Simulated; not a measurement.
Run report: C₈H₂₄Sn₃, single-point calculation

The run: single-point calculation of C₈H₂₄Sn₃, SMILES [CH3][Sn]([CH3])([CH3])[Sn]([CH3])([CH3])[Sn]([CH3])([CH3])[CH3]. Method and program: RKS wB97X-V/STO-3G.

The geometry comes from this level: r2SCAN-D4/def2-SVP. Figures and captions count atoms from 1; the log counts them from 0 in places.

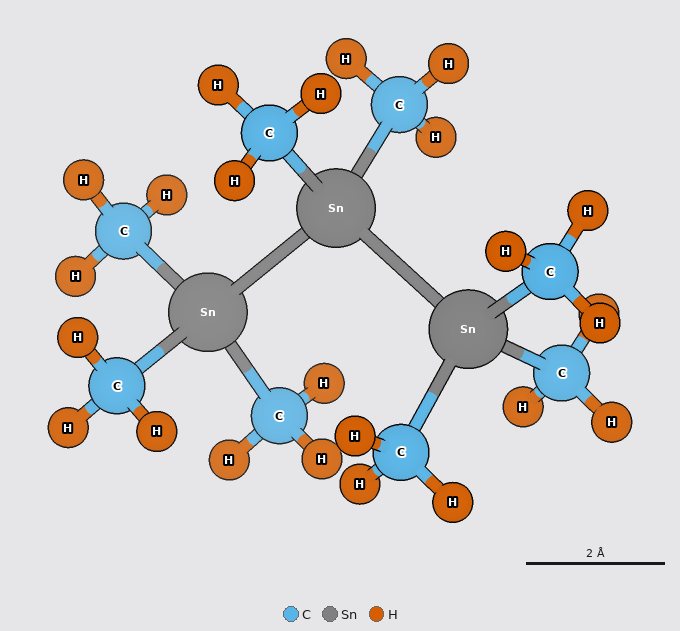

Figure 1. The structure (ball-and-stick view, seen at a tilt). Sticks mark near contacts. Bond lengths as drawn: C–H 1.10 Å, C–Sn 2.17 to 2.18 Å and Sn–Sn 2.79 Å.

Key numbers

| quantity | value |
| --- | --- |
| outcome | converged |
| total energy | −504059.0655 eV |
| SCF solution under orbital rotations | stable |
| largest force (length of the vector) | 1.356 eV/Å |
| dipole moment | 0.37 D |
| hardware | 4 threads of Arm Neoverse V2, 23 GiB of memory available, shared host |
| wall time | 28 s (CPU time 1.8 min) |
| peak memory | 1.4 GiB |

The input
```yaml
crystal:
  periodic: [false, false, false]
  atoms:
    - {symbol: C, position_ang: [2.087694, -0.834080, 2.158327]}
    - {symbol: Sn, position_ang: [2.278439, -0.106787, 0.118663]}
    - {symbol: C, position_ang: [2.729025, -1.835245, -1.118153]}
    - {symbol: C, position_ang: [3.982946, 1.238974, 0.035975]}
    - {symbol: Sn, position_ang: [-0.123676, 1.084034, -0.669084]}
    - {symbol: C, position_ang: [-0.289181, 3.105810, 0.129557]}
    - {symbol: C, position_ang: [-0.211430, 1.283681, -2.838235]}
    - {symbol: Sn, position_ang: [-2.206234, -0.524815, 0.270963]}
    - {symbol: C, position_ang: [-1.695262, -2.616157, -0.030279]}
    - {symbol: C, position_ang: [-4.107753, -0.144162, -0.710160]}
    - {symbol: C, position_ang: [-2.489539, -0.255920, 2.408195]}
    - {symbol: H, position_ang: [3.006958, -1.361128, 2.457786]}
    - {symbol: H, position_ang: [1.242406, -1.535275, 2.231217]}
    - {symbol: H, position_ang: [1.912336, -0.001523, 2.856335]}
    - {symbol: H, position_ang: [1.916228, -2.573686, -1.050967]}
    - {symbol: H, position_ang: [2.851389, -1.540544, -2.170987]}
    - {symbol: H, position_ang: [3.662625, -2.304447, -0.770331]}
    - {symbol: H, position_ang: [4.140813, 1.595152, -0.992973]}
    - {symbol: H, position_ang: [3.817558, 2.109281, 0.688315]}
    - {symbol: H, position_ang: [4.889252, 0.710981, 0.370976]}
    - {symbol: H, position_ang: [-0.270096, 3.089644, 1.228971]}
    - {symbol: H, position_ang: [0.549266, 3.719655, -0.232595]}
    - {symbol: H, position_ang: [-1.233955, 3.561540, -0.203281]}
    - {symbol: H, position_ang: [-0.111732, 0.300632, -3.320953]}
    - {symbol: H, position_ang: [0.604906, 1.934970, -3.185343]}
    - {symbol: H, position_ang: [-1.173006, 1.729965, -3.133448]}
    - {symbol: H, position_ang: [-0.742732, -2.847729, 0.470271]}
    - {symbol: H, position_ang: [-2.480361, -3.260440, 0.395182]}
    - {symbol: H, position_ang: [-1.591315, -2.843654, -1.101976]}
    - {symbol: H, position_ang: [-4.425468, 0.895432, -0.540448]}
    - {symbol: H, position_ang: [-4.876486, -0.820152, -0.304590]}
    - {symbol: H, position_ang: [-4.021929, -0.313659, -1.793787]}
    - {symbol: H, position_ang: [-1.565248, -0.507708, 2.949234]}
    - {symbol: H, position_ang: [-3.296396, -0.917966, 2.759516]}
    - {symbol: H, position_ang: [-2.760073, 0.785340, 2.638117]}
basis:
  gaussian: {orbitals: STO-3G}
hamiltonian: {xc: {name: wB97X-V}, pseudopotentials: {relativity: scalar}}
scf: {omitted_lower_state_checks: [starts]}
output: {forces: true}
```

Command:
```bash
dft run in.yaml --threads 4 --pin off --events-out ev --progress --plain --max-ram 6963MiB
```

Log
```
Functional definition: wB97X-V
  name "wB97X-V"
  cite "Mardirossian & Head-Gordon, Phys. Chem. Chem. Phys. 16, 9904 (2014) doi:10.1039/C3CP54374A"
  cite "Becke, J. Chem. Phys. 107, 8554 (1997) doi:10.1063/1.475007"
  cite "Vydrov & Van Voorhis, J. Chem. Phys. 133, 244103 (2010) doi:10.1063/1.3521275"
  parameter omega = 0.3/bohr
  parameter cx = 0.167
  parameter cx1 = 0.603
  parameter cx2 = 1.194
  parameter css0 = 0.556
  parameter css1 = -0.257
  parameter cos0 = 1.219
  parameter cos1 = -1.850
  parameter b = 6.0
  parameter c = 0.01
  exchange = spin_sum(e_x_unif_sr(omega)*poly(b97_u_x, 1 - cx, cx1, cx2)) + cx*exact_x_sr(omega) + exact_x_lr(omega)
  correlation = spin_sum(e_c_pw_same_spin*poly(b97_u_same, css0, css1))
      + integral(e_c_pw_opposite_spin*poly(b97_u_opposite, cos0, cos1)) + vv10(b, c)
these checks for a lower state are left out or cut short: starts
1989 factors; integrals over basis functions are off by at most 4.3e-5 eV
554 factors; integrals over basis functions are off by at most 1.7e-6 eV
mean field evaluation 1: about -504058.6359 eV, gradient 1.2e1 eV
mean field evaluation 2: about -504059.3978 eV, gradient 3.3e0 eV
mean field evaluation 4: about -504059.4570 eV, gradient 8.7e-2 eV
mean field evaluation 8: about -504059.0655 eV, gradient 9.7e-3 eV
mean field -504059.06550403 eV, -18523.8289937672 hartree, gradient 1.0e-5 eV, S^2 0.000000; 0 other end points of the search recorded, 0 dependent functions left out
the calculation of the forces begins
reference -504059.06550155 eV, -18523.8289936760 hartree; 111, 111 occupied and 34, 34 virtual orbitals, 1989 factors
Total energy: -504059.06550155 eV, -18523.8289936760 hartree
Relativity: scalar
Atom 0 at     2.087694    -0.834080     2.158327 Å, force     0.114474     0.394388    -1.152849 eV/Å
Atom 1 at     2.278439    -0.106787     0.118663 Å, force     0.377378    -0.208343     0.139621 eV/Å
Atom 2 at     2.729025    -1.835245    -1.118153 Å, force    -0.223783     0.990235     0.723321 eV/Å
Atom 3 at     3.982946     1.238974     0.035975 Å, force    -0.990629    -0.790177     0.047028 eV/Å
Atom 4 at    -0.123676     1.084034    -0.669084 Å, force    -0.047226     0.411133    -0.253301 eV/Å
Atom 5 at    -0.289181     3.105810     0.129557 Å, force     0.102627    -1.254803    -0.502380 eV/Å
Atom 6 at    -0.211430     1.283681    -2.838235 Å, force     0.054227    -0.118335     1.349132 eV/Å
Atom 7 at    -2.206234    -0.524815     0.270963 Å, force    -0.322223    -0.275410     0.158867 eV/Å
Atom 8 at    -1.695262    -2.616157    -0.030279 Å, force    -0.293046     1.174390     0.186029 eV/Å
Atom 9 at    -4.107753    -0.144162    -0.710160 Å, force     1.106379    -0.224420     0.577980 eV/Å
Atom 10 at    -2.489539    -0.255920     2.408195 Å, force     0.130052    -0.172759    -1.228202 eV/Å
Atom 11 at     3.006958    -1.361128     2.457786 Å, force    -0.276118     0.109632     0.067259 eV/Å
Atom 12 at     1.242406    -1.535275     2.231217 Å, force     0.207280     0.121909     0.121952 eV/Å
Atom 13 at     1.912336    -0.001523     2.856335 Å, force     0.052870    -0.262249    -0.052660 eV/Å
Atom 14 at     1.916228    -2.573686    -1.050967 Å, force     0.237472     0.061439    -0.096363 eV/Å
Atom 15 at     2.851389    -1.540544    -2.170987 Å, force     0.007851    -0.187102     0.188480 eV/Å
Atom 16 at     3.662625    -2.304447    -0.770331 Å, force    -0.237451    -0.000416    -0.203456 eV/Å
Atom 17 at     4.140813     1.595152    -0.992973 Å, force     0.083323    -0.007975     0.258029 eV/Å
Atom 18 at     3.817558     2.109281     0.688315 Å, force     0.165277    -0.136074    -0.162756 eV/Å
Atom 19 at     4.889252     0.710981     0.370976 Å, force    -0.130982     0.251834    -0.098958 eV/Å
Atom 20 at    -0.270096     3.089644     1.228971 Å, force    -0.015609     0.146858    -0.205856 eV/Å
Atom 21 at     0.549266     3.719655    -0.232595 Å, force    -0.237271    -0.003874     0.152860 eV/Å
Atom 22 at    -1.233955     3.561540    -0.203281 Å, force     0.241572     0.037442     0.142933 eV/Å
Atom 23 at    -0.111732     0.300632    -3.320953 Å, force    -0.030801     0.248659    -0.038275 eV/Å
Atom 24 at     0.604906     1.934970    -3.185343 Å, force    -0.227921    -0.150805    -0.074232 eV/Å
Atom 25 at    -1.173006     1.729965    -3.133448 Å, force     0.249263    -0.097022    -0.088944 eV/Å
Atom 26 at    -0.742732    -2.847729     0.470271 Å, force    -0.211307    -0.088619    -0.141881 eV/Å
Atom 27 at    -2.480361    -3.260440     0.395182 Å, force     0.259764     0.032460    -0.156241 eV/Å
Atom 28 at    -1.591315    -2.843654    -1.101976 Å, force    -0.013625    -0.076158     0.261206 eV/Å
Atom 29 at    -4.425468     0.895432    -0.540448 Å, force    -0.054452    -0.245047    -0.102282 eV/Å
Atom 30 at    -4.876486    -0.820152    -0.304590 Å, force     0.077203     0.219227    -0.190950 eV/Å
Atom 31 at    -4.021929    -0.313659    -1.793787 Å, force    -0.156457     0.057368     0.211323 eV/Å
Atom 32 at    -1.565248    -0.507708     2.949234 Å, force    -0.252368     0.074278     0.013704 eV/Å
Atom 33 at    -3.296396    -0.917966     2.759516 Å, force     0.213530     0.218219     0.068954 eV/Å
Atom 34 at    -2.760073     0.785340     2.638117 Å, force     0.040726    -0.249885     0.080908 eV/Å
Dipole moment:    -0.007421     0.065847    -0.040711 e Å
Checks for a lower state left out: starts
```

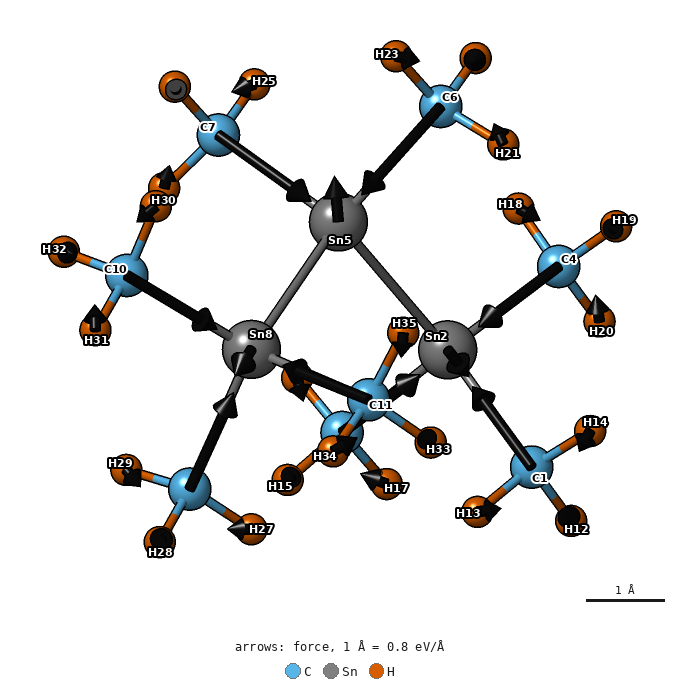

Figure 2. Forces on the atoms as black arrows (ball-and-stick view, seen at a tilt; atoms are numbered from 1 in the order of the input). The largest act on C6, C7 (1.36 eV/Å); C4, C10 (1.27 eV/Å); C3, C11 (1.25 eV/Å); C1, C9 (1.22 eV/Å), among others. The geometry is not a stationary point of this energy.

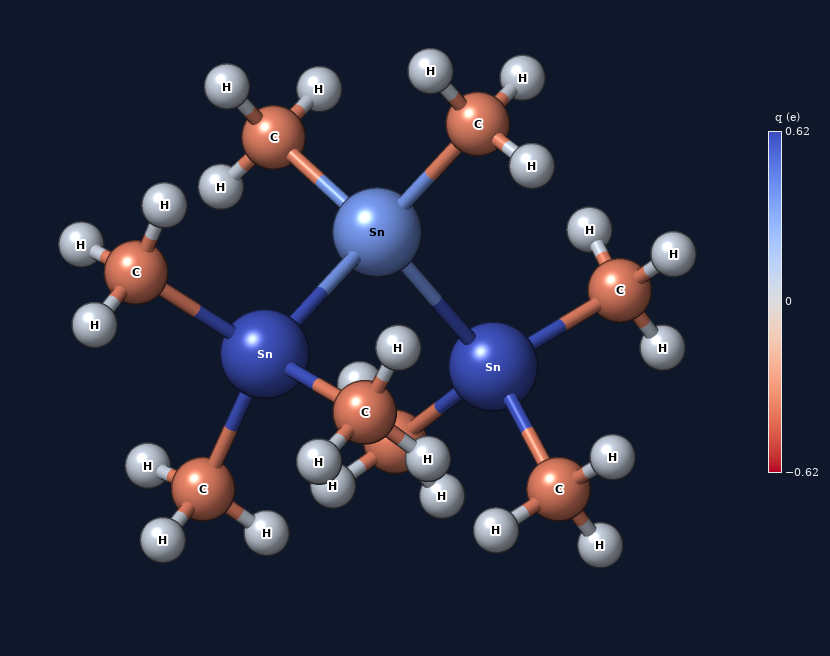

Figure 3. Mulliken charges, as the colour of each atom (ball-and-stick view, seen at a tilt). By element: C −0.37 to −0.36, Sn +0.37 to +0.59 and H +0.05 to +0.06 e.
